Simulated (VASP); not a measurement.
# Density of states of Ba

Barium (Ba) (space group Im3̄m, No. 229); a = 5.025 Å. Calculated in VASP with the LDA functional (9 × 9 × 9 k-points). Zero is the Fermi level.

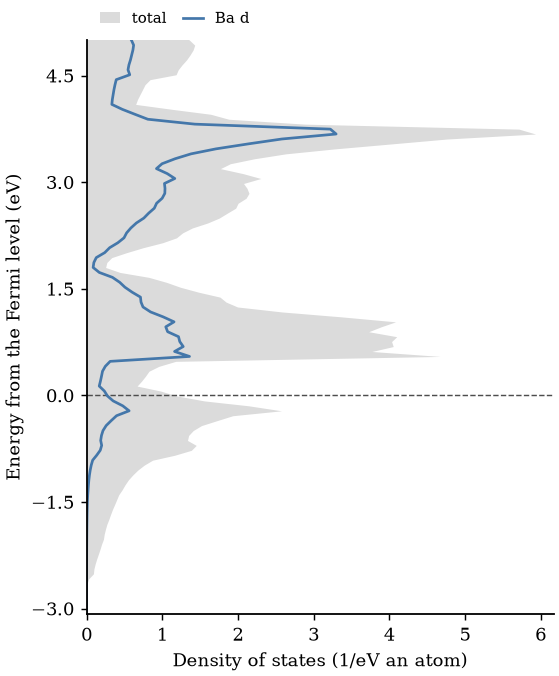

At the Fermi level there are 1.2 states per eV and atom. The filled states reach without a break from zero down to about −2.6 eV and hold 2 electrons an atom. The run's other 8 electrons an atom lie deeper. What lies between the atoms' spheres is in the total alone. Spin–orbit coupling isn't included.

Measured cost: 8.2 s on 2 MPI ranks of AMD EPYC 7R43 (Zen 3), shared host (VASP, SCF and DOS, LDA, Ba, 1 atom, k-mesh 9×9×9, cutoff 400 eV).
